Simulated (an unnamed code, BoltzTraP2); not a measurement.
## Band extrema and thermoelectric coefficients of BeSe

How do electrons and holes move in BeSe? Find the band edges, their curvature and the transport coefficients against doping.

Program: the unnamed code. Level of theory: DFT LDA, scalar-relativistic, plane waves, PAW. Results are calculated unless marked as measured.

The database entry behind the starting cell differs from later determinations by our own check (about 1.3 % short), so it need not match the best structure at ambient conditions.

## (1) Starting point

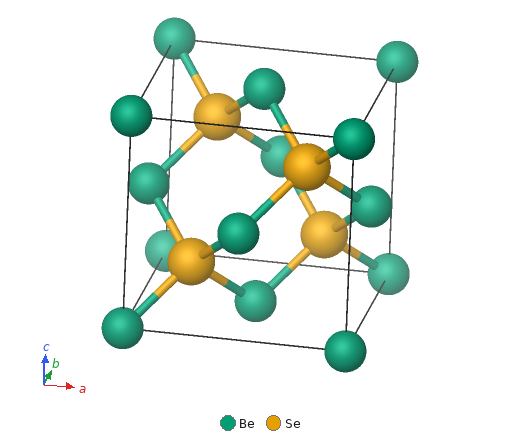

The cell as given, slightly off an axis (beryllium teal, selenium orange). This picture shows the conventional cell, with its axes. Bonds to atoms that aren't drawn are left out. Some periodic images of atoms are drawn too.

## (2) A first look on a coarse mesh

A cheap first run: it tells metal from semiconductor and sets the mesh and the occupations of what follows.

File input.yaml:

```yaml
crystal:
  lattice:
    - [0.0, 2.535, 2.535]
    - [2.535, 0.0, 2.535]
    - [2.535, 2.535, 0.0]
  atoms:
    - { symbol: Be, position: [0.0, 0.0, 0.0] }
    - { symbol: Se, position: [0.75, 0.75, 0.75] }
kpoints:
  mp_grid: { grid: [6, 6, 6] }
hamiltonian:
  xc: lda
scf:
  occupations: { method: gaussian, width: 0.1 }
output:
  forces: true
  stress: true
  eigenvalues: true
```

Launch:

```bash
> dft run input.yaml --threads 2 --pin off --max-ram 5120MiB --backend cpu --events-out ev --progress --plain --runs-dir out
```

Numbers of over 12 decimals in the logs are rounded to 6 here.

Log:

```text
Engine: dft, aarch64-unknown-linux-gnu
Pseudopotentials: kind: paw
Pseudopotential: Be, paw, valence charge 2, recommended cutoff 420 eV (normal), Be.paw
Pseudopotential: Se, paw, valence charge 16, recommended cutoff 420 eV (normal), Se.paw
Functional definition: SPW92
  exchange = slater_x
  correlation = pw_c
Crystal: 2 atoms, lattice volume = 32.581 Å³
Basis set: ecut = 420 eV, 609 PW (Γ)
Bands: 13, of which v1, the nominal top of the filled ones, is band 9 counted from 1 (8 counted from 0)
Symmetry: 24 space group operations
Space group: F-43m (ITA 216), of the structure as read, at distance tolerance 3.2e-5 Å
k-points: 16 of 216 (time reversal used)
Non-local potential: Be, projectors of the file, l = 0: 2, l = 1: 2, l = 2: 1
Non-local potential: Se, projectors of the file, l = 0: 2, l = 1: 2, l = 2: 3, l = 3: 1
PAW form: soft (Blöchl's): semilocal exchange-correlation on the pseudo side does not see the compensation charge
PAW frozen core: Be, regenerated for the run's functional, and the local potential with it (the file was generated under x = pbe(κ = 0.804, μ = 0.219515), c = pbe(β = 0.066725))
PAW frozen core: Se, regenerated for the run's functional, and the local potential with it (the file was generated under x = pbe(κ = 0.804, μ = 0.219515), c = pbe(β = 0.066725))
PAW one-centre angular grid: Be, 110 points (default); XC on 64 Gauss nodes
PAW one-centre angular grid: Se, 590 points (default); XC on 64 Gauss nodes
Initial density: superposition of atomic densities (neutral atoms: chi_scale 0, normalization atom), corrected by the library's trained network
Initial wavefunctions: pseudopotential atomic-orbital guess
Functional: x = slater, c = lda
SCF iter   1: F=—  HF=-5473.132323 eV  |F-HF|=—  |Δ(HF+E_count)|=         —  Δρ=4.67e-3  dr2=3.96e-3  ethr=1.77e-3  ⟨swp⟩=5.4  Hψ=1236  notcnv=0
preconditioner: auto → none  [insulator: Δε(μ)=2.408 eV  Ē_g=12.350 eV  σ=0.100 eV  W_gap=1.00  n_scr=8 (ndim 8)  ℏωp=18.4 eV  f_vac=0.008  D(μ)=0.00/eV (n_scr^D=0)  ε∞_Penn≈3.2]
SCF iter   2: F=—  HF=-5473.131212 eV  |F-HF|=—  |Δ(HF+E_count)|=   1.11e-3  Δρ=1.75e-3  dr2=4.35e-4  ethr=2.20e-5  ⟨swp⟩=1.3  Hψ=350  notcnv=0
SCF iter   3: F=—  HF=-5473.131134 eV  |F-HF|=—  |Δ(HF+E_count)|=   7.79e-5  Δρ=7.44e-4  dr2=8.02e-5  ethr=2.42e-6  ⟨swp⟩=2.1  Hψ=345  notcnv=0
SCF iter   4: F=—  HF=-5473.131119 eV  |F-HF|=—  |Δ(HF+E_count)|=   1.53e-5  Δρ=1.44e-4  dr2=2.86e-6  ethr=4.45e-7  ⟨swp⟩=2.6  Hψ=361  notcnv=0
iter 5 did not close the SCF: its close was put off for the readings that it lacked (scf_convergence_deferred on its scf_iter line)
SCF iter   5: F=-5473.131119 eV  HF=-5473.131119 eV  |F-HF|=6.95e-9  |Δ(HF+E_count)|=   2.91e-8  Δρ=6.60e-6  dr2=1.29e-8  ethr=1.59e-8  ⟨swp⟩=1.0  Hψ=208  notcnv=0
SCF iter   6: F=-5473.131119 eV  HF=-5473.131119 eV  |F-HF|=1.80e-10  |Δ(HF+E_count)|=   1.33e-9  Δρ=1.28e-6  dr2=2.86e-10  ethr=7.15e-11  ⟨swp⟩=1.8  Hψ=670  notcnv=0
SCF 1 converged in 6 iterations: F = -5473.131119 eV  dr2 = 2.86e-10
  greatest PAW one-centre occupation: 1.000 electrons in one spin orbital (limit 2), on the Se atom at site 1 (counted from 0), in its partial waves of l = 2
SCF converged after 6 iterations
Free energy (F): -5473.131119 eV
Harris-Foulkes:  -5473.131119 eV  (|F-HF|=1.80e-10)
Internal energy: -5473.131119 eV  (E = F + TS)
E sigma→0 (E₀):  -5473.131119 eV
Fermi energy:    8.504006 eV
--- Per-component energies (eV) ---
  E_band       = -381.132837
  E_kinetic    = 141.312977
  E_local      = -2490.549972  (includes V_loc(G=0)·N_el)
  E_nonlocal   = -585.201219
  E_hartree    = 1230.288149
  E_xc         = -124.034008
  E_vxc        = -120.450319  (∫ρ·V_xc dr)
  E_paw        = -1881.479407  (= ΣΔE_a)
  E_vpaw       = 213.180411  (= ΣTr[D̂ρ^β])
  E_aug_tail   = -0.000595  (compensation charges beyond the density's cutoff)
  E_ewald      = -1765.714693
  E_core_change = 2.247649  (= ΣΔE_core)
  E_smearing   = -0.000000  (= −TS)
  E_closure    = 0.000000  (closes the sum)
  Σ components = -5473.131119   (vs F -5473.131119, Δ=0.00e0)
--- Forces (eV/Å), atoms counted from 1 ---
  atom   1  Be    -0.00000000     0.00000000     0.00000000
  atom   2  Se     0.00000000     0.00000000    -0.00000000
  max |Σ_I F_I| component: 3.24e-16 eV/Å
--- Stress (GPa, compression-positive) ---
        0.624344      -0.000000      -0.000000
        0.000000       0.624344       0.000000
       -0.000000       0.000000       0.624344
  P = ⅓ Tr σ = 0.6243 GPa (6.243 kbar)
--- Band table (eV; the first three rows and the last of 16) ---
  k-point 0: bands = [... 5 lower, -6.8143, 7.3115, 7.3115, 7.3115, 11.7961, 12.2599, 12.2599, 12.2599]
  k-point 1: bands = [... 5 lower, -6.5302, 5.1939, 6.9411, 6.9411, 11.8782, 12.8447, 12.8447, 14.3448]
  k-point 2: bands = [... 5 lower, -5.8318, 2.4921, 6.3883, 6.3883, 11.7747, 13.3039, 13.3039, 16.8127]
  k-point 15: bands = [... 5 lower, -4.8509, 2.4415, 3.6792, 3.9296, 11.7929, 13.2270, 16.3171, 17.1255]
```

Run time: 0.5 s. Hardware: 2 threads of Arm Neoverse V2, shared host; peak memory 0.25 GiB; 0.82 s of CPU time.

A gap read on the k-mesh alone can miss the band edges.

Numbers from this step:

| Property | Result |
| --- | --- |
| free energy | -5473.1311 eV |
| pressure | 0.6243 GPa |
| energy per atom | -2736.5656 eV |
| volume per atom | 16.29 Å³ |
| VBM k | 0, 0, 0 |
| CBM k | 0, -0.5, -0.5 |
| gap on the ground-state mesh | 2.385 eV |
| direct gap on the ground-state mesh | 4.485 eV |

The cell starts near rest (0.6 GPa), and the mesh shows a gap of 2.38 eV.

## (3) Relaxing the structure

Gaps and masses hang on the geometry, which is therefore relaxed at this level first.

input.yaml, the sections that differ from step 2:

```yaml
kpoints:
  mp_grid: { grid: [10, 10, 10] }
scf:
  occupations: { method: gaussian, width: 0.02 }
relax:
  adjacent_minimum: "off"
  f_tol: 0.005
  max_steps: 80
  cell: { stress_tol: 0.05 }
# crystal, hamiltonian, output: as in step 2
```

Log:

```text
[...]
Crystal: 2 atoms, lattice volume = 32.581 Å³
Basis set: ecut = 420 eV, 609 PW (Γ)
Bands: 13, of which v1, the nominal top of the filled ones, is band 9 counted from 1 (8 counted from 0)
Symmetry: 24 space group operations
[...]
k-points: 47 of 1000 (time reversal used)
[...]
SCF iter   1: F=—  HF=-5473.137225 eV  |F-HF|=—  |Δ(HF+E_count)|=         —  Δρ=4.67e-3  dr2=3.94e-3  ethr=1.77e-3  ⟨swp⟩=6.1  Hψ=3772  notcnv=0
[...]
SCF iter   6: F=-5473.136057 eV  HF=-5473.136057 eV  |F-HF|=1.36e-10  |Δ(HF+E_count)|=  7.79e-10  Δρ=1.27e-6  dr2=2.55e-10  ethr=7.00e-11  ⟨swp⟩=1.6  Hψ=1931  notcnv=0
SCF 1 converged in 6 iterations: F = -5473.136057 eV  dr2 = 2.55e-10
[...]
relax step   1: F+E_penalty+E_count = -5473.13605653 eV  Δ(F+E_penalty+E_count) = +0.000e0 eV  max|allowed force component| = 1.714e-16 eV/Å  Δτ_max = 0.0000 Å  P = +0.577 GPa  Ω = 32.581 Å³  (6 SCF iters, dr2 threshold 1.00e-7 eV, accepted)
Crystal: 2 atoms, lattice volume = 32.750 Å³
Basis set: ecut = 420 eV, 645 PW (Γ)
[...]
iter 1 solved again at ethr=4.54e-7 eV; its pass at ethr=3.10e-3 eV (dr2=8.18e-5 eV) is discarded
[...]
SCF iter   3: F=-5473.136405 eV  HF=-5473.136405 eV  |F-HF|=1.08e-7  |Δ(HF+E_count)|=   2.64e-6  Δρ=2.26e-5  dr2=1.47e-7  ethr=1.11e-9  ⟨swp⟩=3.4  Hψ=2705  notcnv=0
SCF 2 converged in 3 iterations: F = -5473.136405 eV  dr2 = 1.47e-7
relax step   2: F+E_penalty+E_count = -5473.13640476 eV  Δ(F+E_penalty+E_count) = -3.482e-4 eV  max|allowed force component| = 7.459e-17 eV/Å  Δτ_max = 0.0000 Å  P = +0.135 GPa  Ω = 32.750 Å³  energy of the carried Pulay correction = -2.711e-5 eV  (3 SCF iters, dr2 threshold 2.00e-7 eV, accepted)
Crystal: 2 atoms, lattice volume = 32.802 Å³
[...]
SCF iter   3: F=-5473.136419 eV  HF=-5473.136419 eV  |F-HF|=2.20e-8  |Δ(HF+E_count)|=   2.64e-7  Δρ=1.03e-5  dr2=3.12e-8  ethr=2.54e-10  ⟨swp⟩=3.0  Hψ=2331  notcnv=0
SCF 3 converged in 3 iterations: F = -5473.136419 eV  dr2 = 3.12e-8
relax step   3: F+E_penalty+E_count = -5473.13641851 eV  Δ(F+E_penalty+E_count) = -1.375e-5 eV  max|allowed force component| = 6.968e-17 eV/Å  Δτ_max = 0.0000 Å  P = +0.001 GPa  Ω = 32.802 Å³  energy of the carried Pulay correction = -3.543e-5 eV  (3 SCF iters, dr2 threshold 4.58e-8 eV, accepted)
[...]
SCF iter   4: F=-5473.136450 eV  HF=-5473.136450 eV  |F-HF|=1.82e-12  |Δ(HF+E_count)|=   2.28e-9  Δρ=1.65e-7  dr2=1.53e-12  ethr=1.00e-12  ⟨swp⟩=4.1  Hψ=3085  notcnv=0
SCF 4 converged in 4 iterations: F = -5473.136450 eV  dr2 = 1.53e-12
relax step   4: F+E_penalty+E_count = -5473.13645021 eV  Δ(F+E_penalty+E_count) = -3.170e-5 eV  max|allowed force component| = 9.368e-17 eV/Å  Δτ_max = 0.0000 Å  P = +0.001 GPa  Ω = 32.802 Å³  stress off target by 1.13e-3 GPa  SCF on the basis re-selected at this cell (its energy is not comparable with the rows above)  (4 SCF iters)
basis re-selected at this cell: Δ(F+E_penalty+E_count) = -3.170e-5 eV, ΔP = +0.000 GPa vs the last step (what re-selecting the basis moved, of the pressure what is left beyond the Pulay correction that the steps carried, after the strain that the cell walked since its last selection, with what the two solves' SCF thresholds leave and, on support functions, any second-order correction that the steps lacked; it is no measure of the basis error at this ecutwfc). The dense FFT grid was sized anew with the basis: this SCF ran on 25×25×25 points, the steps before it on 24×24×24, so part of this shift can come from that change (see relax.cell in the input reference). [rest of the remark cut]
SCF converged after 4 iterations
Free energy (F): -5473.136450 eV
[...]
Internal energy: -5473.136450 eV  (E = F + TS)
E sigma→0 (E₀):  -5473.136450 eV
Fermi energy:    8.417991 eV
[...]
--- Stress (GPa, compression-positive) ---
        0.001132      -0.000000       0.000000
       -0.000000       0.001132       0.000000
        0.000000       0.000000       0.001132
  P = ⅓ Tr σ = 0.0011 GPa (0.011 kbar)
--- Band table (eV; the first three rows and the last of 47) ---
  k-point 0: bands = [... 5 lower, -6.8630, 7.2169, 7.2169, 7.2169, 11.6514, 12.1687, 12.1687, 12.1687]
  k-point 1: bands = [... 5 lower, -6.7593, 6.2584, 7.0663, 7.0663, 11.7767, 12.4158, 12.4158, 13.0276]
  k-point 2: bands = [... 5 lower, -6.4652, 4.5230, 6.7310, 6.7310, 11.7455, 12.9101, 12.9101, 14.8174]
  k-point 46: bands = [... 5 lower, -4.9188, 2.5409, 3.3873, 3.7732, 12.4346, 13.7645, 15.2929, 16.2494]
--- Relaxed structure (3 steps of the walk, 3 accepted, 1 SCFs on fresh bases) ---
  F+E_penalty+E_count = -5473.13645021 eV   max|allowed force component| = 9.368e-17 eV/Å   (the final SCF, on the basis selected at the relaxed cell)
  cell:  # Å, volume = 32.8025 Å³
    - [0, 2.540732, 2.540732]
    - [2.540732, 0, 2.540732]
    - [2.540732, 2.540732, 0]
  atoms:
    - { symbol: Be, position: [0, 0, 0] }
    - { symbol: Se, position: [0.75, 0.75, 0.75] }
```

The job ended after 4.1 s (2 threads; peak memory 0.3 GiB; 7.7 s of CPU time).

Step by step:

| step | energy less that of the first step (eV) | largest force component (eV/Å) | pressure (GPa) | volume (Å³) |
| --- | --- | --- | --- | --- |
| 1 | 0.0000 | 0.0000 | 0.58 | 32.58 |
| 2 | -0.0003 | 0.0000 | 0.14 | 32.75 |
| 3 | -0.0004 | 0.0000 | 0.00 | 32.80 |
| 4* | -0.0004 | 0.0000 | 0.00 | 32.80 |

Relaxation steps marked * repeat the geometry before them on a plane-wave basis chosen anew for their cell, so energy and pressure can jump there.

The run keeps the 24 symmetry operations that it works with, so distortions that break them were not tested.

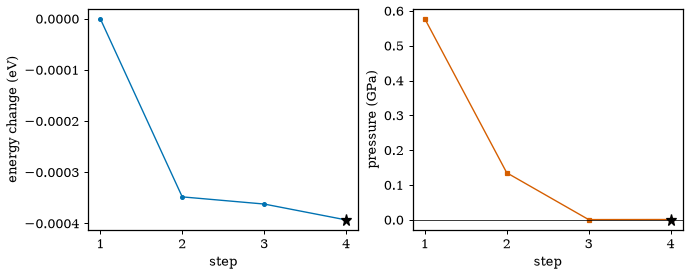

Energy and pressure along the relaxation. Stars mark steps on a basis chosen anew.

| conventional cell, symmetrised | before | after | change |
| --- | --- | --- | --- |
| a (Å) | 5.070 | 5.081 | +0.2 % |
| b (Å) | 5.070 | 5.081 | +0.2 % |
| c (Å) | 5.070 | 5.081 | +0.2 % |
| volume (Å³/atom) | 16.29 | 16.40 | +0.7 % |

The relaxed structure:

```xyz
2
Lattice="0.0000 2.5407 2.5407 2.5407 0.0000 2.5407 2.5407 2.5407 0.0000" Properties=species:S:1:pos:R:3 pbc="T T T"
Be    0.0000    0.0000    0.0000
Se    3.8111    3.8111    3.8111
```

This step gave:

- free energy: -5473.1365 eV
- pressure: 0.001132 GPa
- energy per atom: -2736.5682 eV
- volume per atom: 16.40 Å³
- gap on the ground-state mesh: 2.402 eV
- direct gap on the ground-state mesh: 4.434 eV

The cell grew by 0.7 % in volume.

## (4) Tighter thresholds

The runs that follow take small differences, which need a base closer to rest than an ordinary relaxation gives.

input.yaml, the sections that differ from step 3:

```yaml
crystal:
  lattice:
    - [0.0, 2.5407322963, 2.5407322963]
    - [2.5407322963, 0.0, 2.5407322963]
    - [2.5407322963, 2.5407322963, 0.0]
  atoms:
    - { symbol: Be, position: [0.0, 0.0, 0.0] }
    - { symbol: Se, position: [0.75, 0.75, 0.75] }
scf:
  occupations: { method: fixed }
relax:
  adjacent_minimum: "off"
  f_tol: 0.001
  max_steps: 60
  cell: { stress_tol: 0.01 }
# kpoints, hamiltonian, output: as in step 3
```

Log:

```text
[...]
Crystal: 2 atoms, lattice volume = 32.802 Å³
Basis set: ecut = 420 eV, 645 PW (Γ)
Bands: 13, of which v1, the nominal top of the filled ones, is band 9 counted from 1 (8 counted from 0)
Symmetry: 24 space group operations
[...]
k-points: 47 of 1000 (time reversal used)
[...]
k-point 46: bands = [... 5 lower, -4.9188, 2.5409, 3.3873, 3.7732, 12.4346, 13.7645, 15.2929, 16.2494]
--- Relaxed structure (1 steps of the walk, 1 accepted, 1 SCFs on fresh bases) ---
[...]
cell:  # Å, volume = 32.8025 Å³
    - [0.0, 2.5407322963, 2.5407322963]
    - [2.5407322963, 0.0, 2.5407322963]
    - [2.5407322963, 2.5407322963, 0.0]
  atoms:
    - { symbol: Be, position: [0.0, 0.0, 0.0] }
    - { symbol: Se, position: [0.750000, 0.750000, 0.750000] }
[key lines of the parts left out:]
SCF converged after 5 iterations
Free energy (F): -5473.136450 eV
Fermi energy:    7.216934 eV
P = ⅓ Tr σ = 0.0011 GPa (0.011 kbar)
```

The job ended after 2.5 s (2 threads; peak memory 0.3 GiB).

Little changed from the start: no atom moved by 0.005 Å and no cell edge by 0.1 %.

This step gave:

```
pressure : 0.001136 GPa
```

## (5) Band mesh and path

Transport needs the bands over the whole zone. They are solved at fixed density on 22×22×22 points, with empty bands.

input.yaml, the sections that differ from step 4:

```yaml
kpoints:
  mp_grid: { grid: [10, 10, 10] }
  band_path:
    path:
      - [[0.0, 0.0, 0.0], [-0.5, -0.5, 0.0], [-0.375, -0.375, 0.25]]
      - [[-0.375, 0.0, 0.375], [0.0, 0.0, 0.0], [0.0, 0.0, 0.5], [-0.5, -0.25, 0.25], [-0.5, -0.5, 0.0]]
    npoints: 8
scf:
  occupations: { method: gaussian, width: 0.01 }
  n_extra_bands: 8
output:
  eigenvalues: true
  boltztrap: { nscf_kmesh: [22, 22, 22] }
checkpoint:
  read: start.run
  write: ck
  compress: false
  write_wavefunctions: false
  write_every: 100000
# crystal, hamiltonian: as in step 4
# relax: removed
```

Log:

```text
[...]
Crystal: 2 atoms, lattice volume = 32.802 Å³
Basis set: ecut = 420 eV, 645 PW (Γ)
Bands: 17, of which v1, the nominal top of the filled ones, is band 9 counted from 1 (8 counted from 0)
Symmetry: 24 space group operations
[...]
k-points: 47 of 1000 (time reversal used)
[...]
SCF iter   2: F=-5473.136450 eV  HF=-5473.136450 eV  |F-HF|=2.55e-11  |Δ(HF+E_count)|=   2.19e-8  Δρ=1.04e-7  dr2=2.28e-12  ethr=1.00e-12  ⟨swp⟩=4.1  Hψ=2358  notcnv=0
SCF 1 converged in 2 iterations: F = -5473.136450 eV  dr2 = 2.28e-12
[...]
NSCF: frozen V_eff on 50 k-points
[...]
SCF converged after 2 iterations
Free energy (F): -5473.136450 eV
[...]
Internal energy: -5473.136450 eV  (E = F + TS)
E sigma→0 (E₀):  -5473.136450 eV
Fermi energy:    8.417992 eV
[...]
--- Band table (eV; the first three rows and the last of 47) ---
  k-point 0: bands = [... 5 lower, -6.8630, 7.2169, 7.2169, 7.2169, 11.6514, 12.1687, 12.1687, 12.1687, ... 4 higher]
  k-point 1: bands = [... 5 lower, -6.7593, 6.2584, 7.0663, 7.0663, 11.7767, 12.4158, 12.4158, 13.0276, ... 4 higher]
  k-point 2: bands = [... 5 lower, -6.4652, 4.5230, 6.7310, 6.7310, 11.7455, 12.9101, 12.9101, 14.8174, ... 4 higher]
  k-point 46: bands = [... 5 lower, -4.9188, 2.5409, 3.3873, 3.7732, 12.4346, 13.7646, 15.2929, 16.2494, ... 4 higher]
```

Elapsed: 6.5 s, on 2 threads; peak memory 0.32 GiB.

The electronic bands at the labelled points (eV, zero at the Fermi level of the run; v1 is the highest filled band, c1 the lowest empty one):

| point | v3 | v2 | v1 | c1 | c2 | c3 | c4 |
| --- | --- | --- | --- | --- | --- | --- | --- |
| Γ | -1.20 | -1.20 | -1.20 | 3.23 | 3.75 | 3.75 | 3.75 |
| X | -6.45 | -4.00 | -4.00 | 1.20 | 2.94 | 10.68 | 10.68 |
| U | -6.00 | -5.46 | -3.54 | 2.41 | 5.62 | 8.60 | 8.97 |
| jump to K | -6.00 | -5.46 | -3.54 | 2.41 | 5.62 | 8.60 | 8.97 |
| Γ | -1.20 | -1.20 | -1.20 | 3.23 | 3.75 | 3.75 | 3.75 |
| L | -7.16 | -2.33 | -2.33 | 3.19 | 4.72 | 4.72 | 8.69 |
| W | -5.71 | -5.23 | -4.70 | 4.87 | 5.93 | 6.07 | 7.04 |
| X | -6.45 | -4.00 | -4.00 | 1.20 | 2.94 | 10.68 | 10.68 |

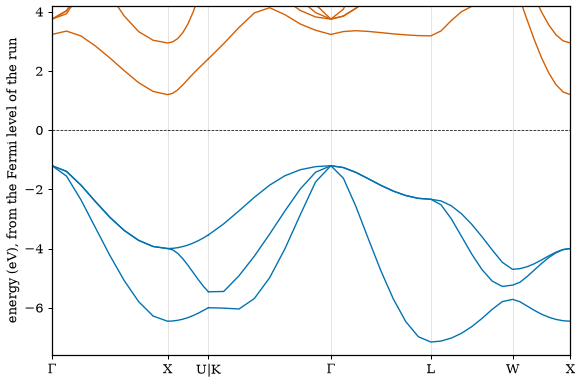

Electronic bands along the path; lines of filled and empty bands in two colours.

The path shows an indirect gap of 2.40 eV (valence top at Γ, conduction bottom at X). The least direct gap is 4.43 eV.

(Continued in part 2 of 2.)

[Launcher and loader lines and one remark on files are left out of these logs.]

[Logs are printed without paths, hosts, clocks, repeated set-up lines and the standing remarks that a program may print on its own settings, such as how far it seeks lower states.]

[Hosts, paths, dates, database ids (printed as entryN), source tags and the programs' standing remarks are cut or masked in the printed files.]
